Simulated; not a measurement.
# LaVO4 (I4_1/amd): the host for defect calculations, part 3 of 3

Aim: the runs on the perfect crystal LaVO4 (I4_1/amd) that a defect calculation needs first.

Plane-wave PAW DFT, r2SCAN; single point of the host's primitive cell on a dense mesh (the session's first sound run).

So far: Set-up; Primitive cell on a dense mesh; Self-consistent run; Defect free supercell relaxed from its symmetric sites.

### 5. Defect free supercell relaxed from displaced atoms

This step: plane-wave PAW DFT, r2SCAN; relaxation of the defect-free supercell from random displacements, a test of the host's stability.

Input file pristine.rattled/input.yaml:

```yaml
crystal:
  lattice:
    - [0.0, 7.4678037063, 6.5426043045]
    - [7.4678037063, 0.0, 6.5426043045]
    - [7.4678037063, 7.4678037063, 0.0]
  atoms:
    - { symbol: La, position: [0.0, 0.0, 0.0] }
    - { symbol: La, position: [0.25, 0.25, 0.25] }
    - { symbol: La, position: [0.5, 0.5, 0.5] }
    - { symbol: La, position: [0.75, 0.75, 0.75] }
    - { symbol: La, position: [0.125, 0.625, 0.875] }
    - { symbol: La, position: [0.375, 0.875, 0.125] }
    - { symbol: La, position: [0.625, 0.125, 0.375] }
    - { symbol: La, position: [0.875, 0.375, 0.625] }
    - { symbol: V, position: [0.125, 0.625, 0.375] }
    - { symbol: V, position: [0.375, 0.875, 0.625] }
    - { symbol: V, position: [0.625, 0.125, 0.875] }
    - { symbol: V, position: [0.875, 0.375, 0.125] }
    - { symbol: V, position: [0.0, 0.0, 0.5] }
    - { symbol: V, position: [0.25, 0.25, 0.75] }
    - { symbol: V, position: [0.5, 0.5, 0.0] }
    - { symbol: V, position: [0.75, 0.75, 0.25] }
    - { symbol: O, position: [0.0053510575, 0.8284374976, 0.6715625024] }
    - { symbol: O, position: [0.2553510575, 0.0784374976, 0.9215625024] }
    - { symbol: O, position: [0.5053510575, 0.3284374976, 0.1715625024] }
    - { symbol: O, position: [0.7553510575, 0.5784374976, 0.4215625024] }
    - { symbol: O, position: [0.1303510575, 0.4534374976, 0.3696489425] }
    - { symbol: O, position: [0.3803510575, 0.7034374976, 0.6196489425] }
    - { symbol: O, position: [0.6303510575, 0.9534374976, 0.8696489425] }
    - { symbol: O, position: [0.8803510575, 0.2034374976, 0.1196489425] }
    - { symbol: O, position: [0.2034374976, 0.8803510575, 0.7965625024] }
    - { symbol: O, position: [0.4534374976, 0.1303510575, 0.0465625024] }
    - { symbol: O, position: [0.7034374976, 0.3803510575, 0.2965625024] }
    - { symbol: O, position: [0.9534374976, 0.6303510575, 0.5465625024] }
    - { symbol: O, position: [0.0784374976, 0.2553510575, 0.7446489425] }
    - { symbol: O, position: [0.3284374976, 0.5053510575, 0.9946489425] }
    - { symbol: O, position: [0.5784374976, 0.7553510575, 0.2446489425] }
    - { symbol: O, position: [0.8284374976, 0.0053510575, 0.4946489425] }
    - { symbol: O, position: [0.2446489425, 0.4215625024, 0.7553510575] }
    - { symbol: O, position: [0.4946489425, 0.6715625024, 0.0053510575] }
    - { symbol: O, position: [0.7446489425, 0.9215625024, 0.2553510575] }
    - { symbol: O, position: [0.9946489425, 0.1715625024, 0.5053510575] }
    - { symbol: O, position: [0.1196489425, 0.7965625024, 0.2034374976] }
    - { symbol: O, position: [0.3696489425, 0.0465625024, 0.4534374976] }
    - { symbol: O, position: [0.6196489425, 0.2965625024, 0.7034374976] }
    - { symbol: O, position: [0.8696489425, 0.5465625024, 0.9534374976] }
    - { symbol: O, position: [0.0465625024, 0.3696489425, 0.1303510575] }
    - { symbol: O, position: [0.2965625024, 0.6196489425, 0.3803510575] }
    - { symbol: O, position: [0.5465625024, 0.8696489425, 0.6303510575] }
    - { symbol: O, position: [0.7965625024, 0.1196489425, 0.8803510575] }
    - { symbol: O, position: [0.1715625024, 0.9946489425, 0.3284374976] }
    - { symbol: O, position: [0.4215625024, 0.2446489425, 0.5784374976] }
    - { symbol: O, position: [0.6715625024, 0.4946489425, 0.8284374976] }
    - { symbol: O, position: [0.9215625024, 0.7446489425, 0.0784374976] }
basis:
  ecutwfc: 500
  xc_grid: 2
hamiltonian:
  xc: r2scan
kpoints:
  mp_grid: { grid: [1, 1, 1] }
scf:
  occupations: { method: fermi_dirac, width: 0.01 }
  max_iter: 80
output:
  forces: true
relax:
  f_tol: 0.01
  max_steps: 120
  random_displacement: { amplitude: 0.08, seed: 57 }
checkpoint:
  write: "../pristine.rattled.run"
  compress: false
  write_wavefunctions: false
  write_every: 100000
```

Run with:

```bash
$ dft run input.yaml --threads 4 --pin off --max-ram 7536MiB --backend cpu --events-out ev --progress --plain --runs-dir out
```

Numbers of over 12 decimals in the logs are rounded to 6 here.

The log of the run:

```text
[...]
Crystal: 48 atoms, lattice volume = 729.737 Å³
Basis set: ecut = 500 eV, 18495 PW (Γ), exchange–correlation on 150×150×160 points (8 copies of the dense FFT grid, shifted against one another)
Bands: 240, of which v1, the nominal top of the filled ones, is band 192 counted from 1 (191 counted from 0)
Symmetry: 1 space group operations
k-points: 1
[...]
SCF iter   1: F=—  HF=-91720.514278 eV  |F-HF|=—  |Δ(HF+E_count)|=         —  Δρ=2.11e-2  dr2=3.89e0  dr2_τ=2.85e0  ethr=1.77e-3  ⟨swp⟩=6.0  Hψ=888  notcnv=0  defer=29
[...]
SCF iter  12: F=-91721.002189 eV  HF=-91721.002189 eV  |F-HF|=7.90e-8  |Δ(HF+E_count)|=   3.01e-7  Δρ=6.15e-6  dr2=3.09e-7  dr2_τ=1.29e-8  ethr=6.51e-10  ⟨swp⟩=2.0  Hψ=664  notcnv=0
SCF 1 converged in 12 iterations: F = -91721.002189 eV  dr2 = 3.09e-7
[...]
relax step   1: F+E_penalty+E_count = -91721.00218902 eV  Δ(F+E_penalty+E_count) = +0.000e0 eV  max|allowed force component| = 5.389e0 eV/Å  Δτ_max = 0.0000 Å  (12 SCF iters, dr2 threshold 2.50e-6 eV, accepted)
[... the SCF cycles and remarks between the steps are left out from here to the last step ...]
relax step   2: F+E_penalty+E_count = -91722.10554586 eV  Δ(F+E_penalty+E_count) = -1.103e0 eV  max|allowed force component| = 2.389e0 eV/Å  Δτ_max = 0.1927 Å  (9 SCF iters, dr2 threshold 1.00e-4 eV, accepted)
relax step   3: F+E_penalty+E_count = -91723.24097076 eV  Δ(F+E_penalty+E_count) = -1.135e0 eV  max|allowed force component| = 8.153e-2 eV/Å  Δτ_max = 0.1603 Å  (9 SCF iters, dr2 threshold 1.00e-4 eV, accepted)
relax step   4: F+E_penalty+E_count = -91723.24577496 eV  Δ(F+E_penalty+E_count) = -4.804e-3 eV  max|allowed force component| = 2.464e-3 eV/Å  Δτ_max = 0.0231 Å  (9 SCF iters, dr2 threshold 4.15e-7 eV, accepted)
[...]
SCF iter   2: F=-91723.245775 eV  HF=-91723.245775 eV  |F-HF|=1.50e-9  |Δ(HF+E_count)|=   5.05e-9  Δρ=1.77e-6  dr2=2.72e-8  dr2_τ=3.01e-9  ethr=2.07e-11  ⟨swp⟩=4.0  Hψ=651  notcnv=0
SCF 5 converged in 2 iterations: F = -91723.245775 eV  dr2 = 2.72e-8
relax step   5: F+E_penalty+E_count = -91723.24577498 eV  Δ(F+E_penalty+E_count) = -2.616e-8 eV  max|allowed force component| = 2.464e-3 eV/Å  Δτ_max = 0.0000 Å  (2 SCF iters, accepted)
[...]
SCF iter   2: F=-91723.245775 eV  HF=-91723.245775 eV  |F-HF|=2.37e-9  |Δ(HF+E_count)|=   4.64e-9  Δρ=1.27e-6  dr2=1.55e-8  dr2_τ=1.01e-9  ethr=7.05e-12  ⟨swp⟩=3.0  Hψ=620  notcnv=0
SCF 6 converged in 2 iterations: F = -91723.245775 eV  dr2 = 1.55e-8
SCF converged after 2 iterations
Free energy (F): -91723.245775 eV
[...]
Internal energy: -91723.245775 eV  (E = F + TS)
E sigma→0 (E₀):  -91723.245775 eV
Fermi energy:    7.195544 eV
[...]
--- Forces (eV/Å), atoms counted from 1 ---
  atom   1  La    -0.00107315     0.00082882    -0.00028067
  atom   2  La    -0.00055147     0.00011420     0.00087628
  atom   3  La    -0.00056527     0.00099381     0.00076162
  atom   4  La    -0.00012041    -0.00076406    -0.00052891
  atom   5  La    -0.00051880    -0.00048968    -0.00054202
  atom   6  La     0.00040134    -0.00064132     0.00004669
  atom   7  La    -0.00110726    -0.00131025    -0.00023244
  atom   8  La    -0.00055756     0.00022862     0.00098137
  atom   9  V      0.00117376     0.00137035     0.00009482
  atom  10  V     -0.00130526     0.00047072     0.00007640
  atom  11  V     -0.00018852     0.00022363    -0.00074120
  atom  12  V      0.00246477     0.00041198     0.00027932
  atom  13  V      0.00161915    -0.00123564     0.00128125
  atom  14  V     -0.00128624     0.00026898    -0.00017445
  atom  15  V      0.00103191     0.00000761     0.00008414
  atom  16  V      0.00029601     0.00047194    -0.00232211
  atom  17  O     -0.00008671     0.00105582     0.00080582
  atom  18  O      0.00015282    -0.00019520     0.00085955
  atom  19  O     -0.00076550    -0.00077681     0.00131075
  atom  20  O      0.00085959    -0.00048259     0.00064736
  atom  21  O     -0.00016383     0.00138790     0.00094722
  atom  22  O      0.00005005     0.00088635    -0.00065493
  atom  23  O     -0.00184596    -0.00081121     0.00111228
  atom  24  O     -0.00144321     0.00140091     0.00025382
  atom  25  O      0.00082142    -0.00050565     0.00000477
  atom  26  O     -0.00047615     0.00063465    -0.00042340
  atom  27  O      0.00002495    -0.00197261    -0.00023045
  atom  28  O      0.00070861     0.00061496    -0.00072459
  atom  29  O      0.00052260     0.00087876    -0.00231049
  atom  30  O     -0.00065899    -0.00016405    -0.00004682
  atom  31  O      0.00056141     0.00107345    -0.00043078
  atom  32  O      0.00093853     0.00017582     0.00087250
  atom  33  O      0.00066403     0.00066959     0.00105895
  atom  34  O      0.00052406     0.00004475     0.00025851
  atom  35  O      0.00008251     0.00026857    -0.00016709
  atom  36  O     -0.00058060     0.00068321     0.00010000
  atom  37  O      0.00068557    -0.00142287     0.00133022
  atom  38  O     -0.00114674     0.00047662    -0.00039995
  atom  39  O      0.00020501    -0.00199916    -0.00226249
  atom  40  O     -0.00180733    -0.00103914     0.00078570
  atom  41  O      0.00212030    -0.00196798    -0.00164698
  atom  42  O      0.00068772     0.00049433    -0.00024073
  atom  43  O     -0.00019067     0.00008193    -0.00072881
  atom  44  O     -0.00190199     0.00030881    -0.00025628
  atom  45  O      0.00036694    -0.00091303     0.00045890
  atom  46  O      0.00190651    -0.00013509    -0.00051728
  atom  47  O      0.00112652     0.00099883    -0.00002726
  atom  48  O     -0.00163990    -0.00073635     0.00059004
  max |Σ_I F_I| component: 3.68e-5 eV/Å
--- Relaxed structure (5 steps of the walk, 5 accepted, 0 SCFs on fresh bases) ---
  F+E_penalty+E_count = -91723.24577498 eV   max|allowed force component| = 2.464e-3 eV/Å
  atoms:
    - { symbol: La, position: [0.000456, 0.001135, -0.000315] }
    - { symbol: La, position: [0.250620, 0.250910, 0.249799] }
    - { symbol: La, position: [0.500468, 0.501124, 0.499673] }
    - { symbol: La, position: [0.750644, 0.750908, 0.749784] }
    - { symbol: La, position: [0.125613, 0.625977, 0.874822] }
    - { symbol: La, position: [0.375535, 0.876035, 0.124633] }
    - { symbol: La, position: [0.625605, 0.125982, 0.374837] }
    - { symbol: La, position: [0.875496, 0.376057, 0.624640] }
    - { symbol: V, position: [0.125526, 0.626023, 0.374608] }
    - { symbol: V, position: [0.375571, 0.876021, 0.624817] }
    - { symbol: V, position: [0.625503, 0.126083, 0.874666] }
    - { symbol: V, position: [0.875647, 0.375942, 0.124814] }
    - { symbol: V, position: [0.000655, 0.000855, 0.499785] }
    - { symbol: V, position: [0.250501, 0.251101, 0.749668] }
    - { symbol: V, position: [0.500640, 0.500916, -0.000227] }
    - { symbol: V, position: [0.750482, 0.751111, 0.249685] }
    - { symbol: O, position: [0.005704, 0.829314, 0.671468] }
    - { symbol: O, position: [0.255573, 0.079533, 0.921329] }
    - { symbol: O, position: [0.505729, 0.329361, 0.171439] }
    - { symbol: O, position: [0.755590, 0.579528, 0.421316] }
    - { symbol: O, position: [0.130549, 0.454476, 0.369444] }
    - { symbol: O, position: [0.380694, 0.704484, 0.619567] }
    - { symbol: O, position: [0.630658, 0.954458, 0.869541] }
    - { symbol: O, position: [0.880623, 0.204477, 0.119559] }
    - { symbol: O, position: [0.204001, 0.881096, 0.796465] }
    - { symbol: O, position: [0.453889, 0.131252, 0.046247] }
    - { symbol: O, position: [0.704183, 0.380987, 0.296549] }
    - { symbol: O, position: [0.953980, 0.631175, 0.546248] }
    - { symbol: O, position: [0.078970, 0.256247, 0.744406] }
    - { symbol: O, position: [0.329045, 0.506087, 0.994607] }
    - { symbol: O, position: [0.578921, 0.756227, 0.244472] }
    - { symbol: O, position: [0.829127, 0.005942, 0.494550] }
    - { symbol: O, position: [0.245293, 0.422753, 0.754775] }
    - { symbol: O, position: [0.495473, 0.672556, 0.004872] }
    - { symbol: O, position: [0.745290, 0.922737, 0.254826] }
    - { symbol: O, position: [0.995392, 0.172531, 0.504890] }
    - { symbol: O, position: [0.120355, 0.797666, 0.203046] }
    - { symbol: O, position: [0.370359, 0.047685, 0.453281] }
    - { symbol: O, position: [0.620402, 0.297691, 0.703041] }
    - { symbol: O, position: [0.870334, 0.547659, 0.953354] }
    - { symbol: O, position: [0.047417, 0.370668, 0.129786] }
    - { symbol: O, position: [0.297201, 0.620788, 0.379703] }
    - { symbol: O, position: [0.547214, 0.870832, 0.629936] }
    - { symbol: O, position: [0.797074, 0.120951, 0.879859] }
    - { symbol: O, position: [0.172335, 0.995637, 0.328257] }
    - { symbol: O, position: [0.422178, 0.245891, 0.578125] }
    - { symbol: O, position: [0.672250, 0.495766, 0.828160] }
    - { symbol: O, position: [0.922140, 0.745908, 0.078147] }
```

Elapsed: 60 s, on 4 threads of Intel Xeon Platinum 8259CL at 2.50GHz (Skylake/Cascade Lake), shared host; peak memory 1.3 GiB; 3.6 min of CPU time.

Step by step:

```tsv
step	energy less that of the first step (eV)	largest force component (eV/Å)
1	0.0000	5.3887
2	-1.1034	2.3892
3	-2.2388	0.0815
4	-2.2436	0.0025
5	-2.2436	0.0025
```

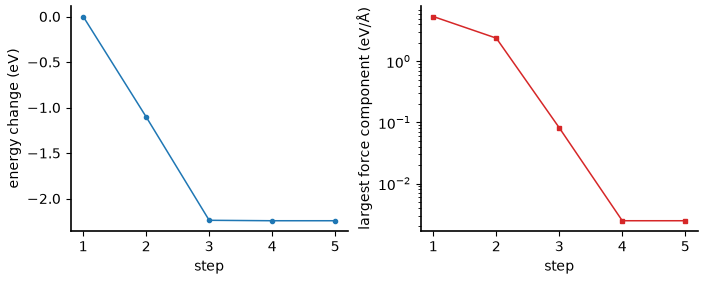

Energy and largest force along the relaxation.

The relaxation ends 47 meV an atom lower than the displaced start, with a largest force component of 0.0025 eV/Å.

### 6. Results

```
supercell relaxed in its symmetry less the displaced and relaxed one : 0.000 eV
energy an atom at the zone centre alone less that on the dense mesh  : -0.002 eV
```

Step 5: The energy fell by 2.244 eV from the randomly displaced start; the atoms end within 0.005 Å of the sites as typed, once the mean shift is taken out. The displaced cell ends within 0.01 eV of the symmetric one relaxed in its symmetry, so no lower structure shows in this supercell. All at zero temperature.

[Logs are printed without paths, hosts, clocks, repeated set-up lines and the standing remarks that a program may print on its own settings, such as how far it seeks lower states.]

[Hosts, paths, dates, database ids (printed as entryN), source tags and the programs' standing remarks are cut or masked in the printed files.]

[Runs of the host that timed out are not shown.]

[For some hosts the program warned that the k-mesh of the response run may be too coarse for force constants and the static dielectric constant; such warnings are not always shown.]
